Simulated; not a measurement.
# Resistivity of RuB₂ from phonon scattering

RuB₂ (space group Pmmn, No. 59), with a = 2.851 Å, b = 4.625 Å and c = 4.024 Å. Computed with PBEsol: phonons by linear response on 4 × 3 × 3 wavevectors and couplings interpolated to a 20 × 12 × 12 mesh, at the computed lattice constants.

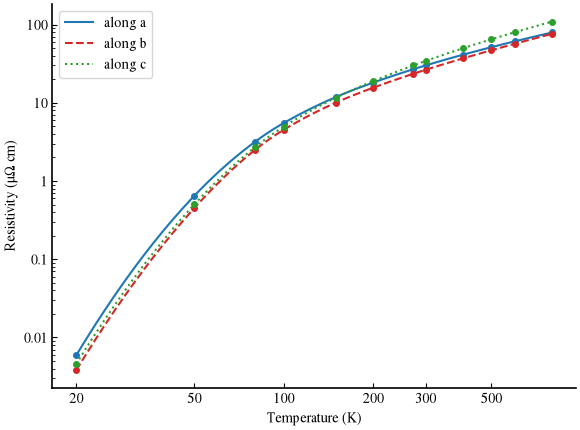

At 300 K scattering by phonons gives 30.0 μΩ cm along a, 26.4 μΩ cm along b and 34.3 μΩ cm along c. Above room temperature the resistivity along a rises as T to the power 0.99, in proportion to T, as the number of phonons does. Between the two finest meshes of electron states the mean over directions at 300 K still changes by 4 %. Impurities, defects and surfaces, which add to the resistivity of a real sample, are left out.

Cost of the run (DFPT phonons and electron-phonon coupling, PBEsol, B2Ru, 6 atoms, k-mesh 12×9×9, cutoff 420 eV, q-mesh 4×3×3, dense mesh 20×12×12): 3.5 min of wall time on 1 × NVIDIA GB200 (shared by up to 2 runs) with 16 threads of Arm Neoverse V2, shared host.
